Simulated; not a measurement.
# Relaxation around Si on the O site in BaO

Si on the O site in BaO, a crystal with space group Fm3̄m: charge state +1, in a supercell of 54 atoms whose total spin moment was set to 1 μB. The atoms were relaxed with r²SCAN.

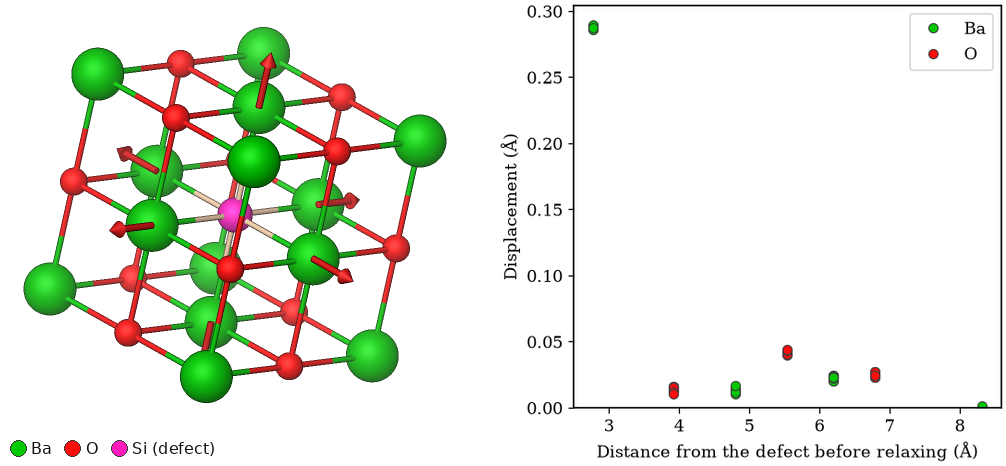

Left: the surroundings of the defect before relaxing, with arrows 5 times as long as the displacements. Right: how far each other atom moves.

The nearest neighbours of the Si atom are six Ba. Their distance from it grows from 2.77 to 3.06 Å on average. The largest displacement of another atom is 0.29 Å; beyond 5.9 Å, half the shortest distance between a defect and its periodic image, no atom moves by more than 0.03 Å.

Measured cost: 7.3 min on 4 threads of Arm Neoverse V1, shared host (relaxation of atoms, r2SCAN, spin-polarised, Ba27SiO26, 54 atoms, charge +1, k-mesh 1×1×1, cutoff 500 eV).
